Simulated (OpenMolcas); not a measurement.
# Pt⁴⁺: CASSCF and CASPT2 terms and fine-structure levels, part 2 of 4

Aim: the low terms and levels of Pt⁴⁺, with their order and spacing, then second-order correlation under several settings.

OpenMolcas 26.06; ANO-R3, X2C, active space 6 electrons in 5 orbitals (5d), orbitals: highest spin of each parity. The steps go on from the part before.

## Step 7: CASPT2: IPEA 0.35, sigma2 regulariser 0.4 (closed shells correlated: 4f 5s 5p)

Input file a.inp:

```
>>> COPY JOB001 $Project.JobIph
&CASPT2
Multistate=5 1 2 3 4 5
Frozen=14 9
IPEA=0.35
Sig2=0.4
MaxIter=60
WThr=0.0 0.3 0.05
PrWF=0.5
NoMix
>>> COPY JOB002 $Project.JobIph
&CASPT2
Multistate=30 1 2 3 4 5 6 7 8 9 10 11 12 13 14 15 16 17 18 19 20 21 22
23 24 25 26 27 28 29 30
Frozen=14 9
IPEA=0.35
Sig2=0.4
MaxIter=60
WThr=0.0 0.3 0.05
PrWF=0.5
NoMix
>>> COPY JOB003 $Project.JobIph
&CASPT2
Multistate=13 1 2 3 4 5 6 7 8 9 10 11 12 13
Frozen=14 9
IPEA=0.35
Sig2=0.4
MaxIter=60
WThr=0.0 0.3 0.05
PrWF=0.5
NoMix
```

Standard output:

```text
Orbital specifications:
      -----------------------

      Symmetry species                           1   2
                                                ag  au
      Frozen orbitals                           14   9
      Inactive orbitals                          1  10
      Active orbitals                            5   0
      Secondary orbitals                        37  52
      Deleted orbitals                           0   0
      Number of basis functions                 57  71
Type of calculation                        MS-CASPT2
      Fock operator                              state-specific
      IPEA shift                                 0.35
      Real shift                                 0.00
      Imaginary shift                            0.00
      Sigma^2 regularizer                        0.40
      The input orbitals will be transformed to quasi-canonical
Reference energy:      -18406.8130896571
      E2 (Non-variational):      -0.7818418924
      Shift correction:          -0.0000055861
      E2 (Variational):          -0.7818474785
      Total energy:          -18407.5949371357
      Residual norm:              0.0000000780
      Reference weight:           0.92720
      Contributions to the CASPT2 correlation energy
      Active & Virtual Only:         -0.1045584158
      One Inactive Excited:          -0.2855296577
      Two Inactive Excited:          -0.3917538189
Reference energy:      -18406.8130896571
      E2 (Non-variational):      -0.7819452268
      Shift correction:          -0.0000156048
      E2 (Variational):          -0.7819608316
      Total energy:          -18407.5950504887
      Residual norm:              0.0000000922
      Reference weight:           0.92705
      Contributions to the CASPT2 correlation energy
      Active & Virtual Only:         -0.1046634669
      One Inactive Excited:          -0.2855277823
      Two Inactive Excited:          -0.3917539776
::    CASPT2 Root  1     Total energy: -18407.59493714
::    CASPT2 Root  2     Total energy: -18407.59505049
::    CASPT2 Root  3     Total energy: -18407.59514120
::    CASPT2 Root  4     Total energy: -18407.59492118
::    CASPT2 Root  5     Total energy: -18407.59505645
::    MS-CASPT2 Root  1     Total energy: -18407.59515070
::    MS-CASPT2 Root  2     Total energy: -18407.59506385
::    MS-CASPT2 Root  3     Total energy: -18407.59505487
::    MS-CASPT2 Root  4     Total energy: -18407.59494390
::    MS-CASPT2 Root  5     Total energy: -18407.59489314
Orbital specifications:
      -----------------------

      Symmetry species                           1   2
                                                ag  au
      Frozen orbitals                           14   9
      Inactive orbitals                          1  10
      Active orbitals                            5   0
      Secondary orbitals                        37  52
      Deleted orbitals                           0   0
      Number of basis functions                 57  71
Type of calculation                        MS-CASPT2
      Fock operator                              state-specific
      IPEA shift                                 0.35
      Real shift                                 0.00
      Imaginary shift                            0.00
      Sigma^2 regularizer                        0.40
      The input orbitals will be transformed to quasi-canonical
Reference energy:      -18406.7241633907
      E2 (Non-variational):      -0.7898276235
      Shift correction:          -0.0000007640
      E2 (Variational):          -0.7898283875
      Total energy:          -18407.5139917782
      Residual norm:              0.0000000245
      Reference weight:           0.92626
      Contributions to the CASPT2 correlation energy
      Active & Virtual Only:         -0.1084662349
      One Inactive Excited:          -0.2918648088
      Two Inactive Excited:          -0.3894965798
Reference energy:      -18406.7241633907
      E2 (Non-variational):      -0.7897490198
      Shift correction:          -0.0000014068
      E2 (Variational):          -0.7897504266
      Total energy:          -18407.5139138173
      Residual norm:              0.0000000261
      Reference weight:           0.92627
      Contributions to the CASPT2 correlation energy
      Active & Virtual Only:         -0.1084811112
      One Inactive Excited:          -0.2918139678
      Two Inactive Excited:          -0.3894539408
::    CASPT2 Root  1     Total energy: -18407.51399178
::    CASPT2 Root  2     Total energy: -18407.51391382
::    CASPT2 Root  3     Total energy: -18407.51398764
::    CASPT2 Root  4     Total energy: -18407.51378434
::    CASPT2 Root  5     Total energy: -18407.51384408
::    CASPT2 Root  6     Total energy: -18407.51396979
::    CASPT2 Root  7     Total energy: -18407.51389825
::    CASPT2 Root  8     Total energy: -18407.51398460
::    CASPT2 Root  9     Total energy: -18407.51396562
::    CASPT2 Root 10     Total energy: -18407.51441482
::    CASPT2 Root 11     Total energy: -18407.51423069
::    CASPT2 Root 12     Total energy: -18407.50714999
::    CASPT2 Root 13     Total energy: -18407.50714997
::    CASPT2 Root 14     Total energy: -18407.50714974
::    CASPT2 Root 15     Total energy: -18407.50463342
::    CASPT2 Root 16     Total energy: -18407.50465047
::    CASPT2 Root 17     Total energy: -18407.50489471
::    CASPT2 Root 18     Total energy: -18407.50510792
::    CASPT2 Root 19     Total energy: -18407.50461251
::    CASPT2 Root 20     Total energy: -18407.50481347
::    CASPT2 Root 21     Total energy: -18407.50473758
::    CASPT2 Root 22     Total energy: -18407.49919554
::    CASPT2 Root 23     Total energy: -18407.49922488
::    CASPT2 Root 24     Total energy: -18407.49936480
::    CASPT2 Root 25     Total energy: -18407.49923207
::    CASPT2 Root 26     Total energy: -18407.49930023
::    CASPT2 Root 27     Total energy: -18407.49911644
::    CASPT2 Root 28     Total energy: -18407.49942027
::    CASPT2 Root 29     Total energy: -18407.49917908
::    CASPT2 Root 30     Total energy: -18407.49930957
Orbital specifications:
      -----------------------

      Symmetry species                           1   2
                                                ag  au
      Frozen orbitals                           14   9
      Inactive orbitals                          1  10
      Active orbitals                            5   0
      Secondary orbitals                        37  52
      Deleted orbitals                           0   0
      Number of basis functions                 57  71
Type of calculation                        MS-CASPT2
      Fock operator                              state-specific
      IPEA shift                                 0.35
      Real shift                                 0.00
      Imaginary shift                            0.00
      Sigma^2 regularizer                        0.40
      The input orbitals will be transformed to quasi-canonical
Reference energy:      -18406.6797002575
      E2 (Non-variational):      -0.7949718332
      Shift correction:          -0.0000012054
      E2 (Variational):          -0.7949730386
      Total energy:          -18407.4746732961
      Residual norm:              0.0000000477
      Reference weight:           0.92515
      Contributions to the CASPT2 correlation energy
      Active & Virtual Only:         -0.1111454623
      One Inactive Excited:          -0.2954791943
      Two Inactive Excited:          -0.3883471766
Reference energy:      -18406.6797002575
      E2 (Non-variational):      -0.7949590896
      Shift correction:          -0.0000018523
      E2 (Variational):          -0.7949609419
      Total energy:          -18407.4746611994
      Residual norm:              0.0000000477
      Reference weight:           0.92515
      Contributions to the CASPT2 correlation energy
      Active & Virtual Only:         -0.1111348346
      One Inactive Excited:          -0.2954338404
      Two Inactive Excited:          -0.3883904145
::    CASPT2 Root  1     Total energy: -18407.47467330
::    CASPT2 Root  2     Total energy: -18407.47466120
::    CASPT2 Root  3     Total energy: -18407.47497539
::    CASPT2 Root  4     Total energy: -18407.47444266
::    CASPT2 Root  5     Total energy: -18407.47451429
::    CASPT2 Root  6     Total energy: -18407.47442667
::    CASPT2 Root  7     Total energy: -18407.47443465
::    CASPT2 Root  8     Total energy: -18407.47450278
::    CASPT2 Root  9     Total energy: -18407.47484832
::    CASPT2 Root 10     Total energy: -18407.47440983
::    CASPT2 Root 11     Total energy: -18407.47447521
::    CASPT2 Root 12     Total energy: -18407.47462408
::    CASPT2 Root 13     Total energy: -18407.47447487
::    MS-CASPT2 Root  1     Total energy: -18407.47838023
::    MS-CASPT2 Root  2     Total energy: -18407.47759795
::    MS-CASPT2 Root  3     Total energy: -18407.47688852
::    MS-CASPT2 Root  4     Total energy: -18407.47651035
::    MS-CASPT2 Root  5     Total energy: -18407.47561848
::    MS-CASPT2 Root  6     Total energy: -18407.47483390
::    MS-CASPT2 Root  7     Total energy: -18407.47462060
::    MS-CASPT2 Root  8     Total energy: -18407.47400441
::    MS-CASPT2 Root  9     Total energy: -18407.47328349
::    MS-CASPT2 Root 10     Total energy: -18407.47305117
::    MS-CASPT2 Root 11     Total energy: -18407.47228735
::    MS-CASPT2 Root 12     Total energy: -18407.47141968
::    MS-CASPT2 Root 13     Total energy: -18407.47096713
```

Time for this run: 50 s (1 thread of Arm Neoverse V2, shared host).

SS-CASPT2: lowest energy less the reference's lowest, -0.7819 hartree; reference weights 0.924 to 0.927. These are the single-state energies of the run (the lines without MS-).

Spin-free terms, from the roots grouped by L:

| configuration | term | E (cm⁻¹) | spread (cm-1) |
| --- | --- | --- | --- |
| 5d⁶ | ⁵D | 0.0 | 48 |
| 5d⁶ | ³H | 17780 | 138 |
| 5d⁶ | ³P | 19290 | 0 |
| 5d⁶ | ³F | 19810 | 109 |
| 5d⁶ | ³G | 21020 | 67 |

Levels with spin-orbit coupling, from the RASSI matrix with the averaged CASPT2 term energies on its diagonal:

| Configuration | Term | J | E (cm⁻¹) | g | Leading % | Second |
| --- | --- | --- | --- | --- | --- | --- |
| 5d⁶ | ⁵D | 4 | 0.0 | 1.465 | 86 | 13 ³F |
| 5d⁶ | ⁵D | 3 | 7690 | 1.467 | 92 | 7 ³F |
| 5d⁶ | ⁵D | 2 | 8780 | 1.493 | 73 | 26 ³P |
| 5d⁶ | ⁵D | 1 | 11660 | 1.501 | 85 | 15 ³P |
| 5d⁶ | ⁵D | 0 | 12790 |  | 87 | 13 ³P |
| 5d⁶ | ³G | 5 | 20960 | 1.120 | 52 | 48 ³H |
| 5d⁶ | ³H | 6 | 21440 | 1.138 | 83 | 17 ¹I |
| 5d⁶ | ³G | 4 | 22460 | 1.052 | 48 | 26 ³H |

The strongest lines between these levels (SS-CASPT2 energies, vacuum wavelengths; moments from the reference wave functions; branching within the model space):

| upper | lower | type | λ (nm) | A (s-1) | branching % |
| --- | --- | --- | --- | --- | --- |
| 5d⁶ ³G₄ | 5d⁶ ⁵D₄ | M1 | 445.3 | 3.20e+01 | 97.7 |
| 5d⁶ ³H₆ | 5d⁶ ⁵D₄ | E2 | 466.5 | 4.51e-03 | 82.3 |
| 5d⁶ ³G₅ | 5d⁶ ⁵D₄ | M1 | 477.1 | 1.05e+00 | 98.9 |
| 5d⁶ ³G₅ | 5d⁶ ⁵D₄ | E2 | 477.1 | 1.17e-02 | 1.1 |
| 5d⁶ ³G₄ | 5d⁶ ⁵D₃ | M1 | 677 | 6.73e-01 | 2.1 |
| 5d⁶ ⁵D₂ | 5d⁶ ⁵D₄ | E2 | 1139 | 1.28e-03 | 2.1 |
| 5d⁶ ⁵D₃ | 5d⁶ ⁵D₄ | M1 | 1301 | 1.53e+01 | 100.0 |
| 5d⁶ ⁵D₁ | 5d⁶ ⁵D₂ | M1 | 3477 | 1.76e+00 | 100.0 |
| 5d⁶ ³G₄ | 5d⁶ ³G₅ | M1 | 6683 | 7.06e-02 | 0.2 |
| 5d⁶ ⁵D₀ | 5d⁶ ⁵D₁ | M1 | 8831 | 2.09e-01 | 99.9 |
| 5d⁶ ⁵D₂ | 5d⁶ ⁵D₃ | M1 | 9139 | 6.00e-02 | 97.9 |
| 5d⁶ ³H₆ | 5d⁶ ³G₅ | M1 | 21000 | 9.67e-04 | 17.7 |

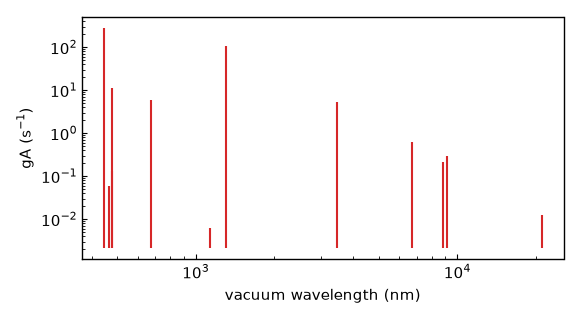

The lines as sticks of height gA, A times the degeneracy of the upper level: electric dipole blue, forbidden lines red.

(Continued in part 3 of 4.)
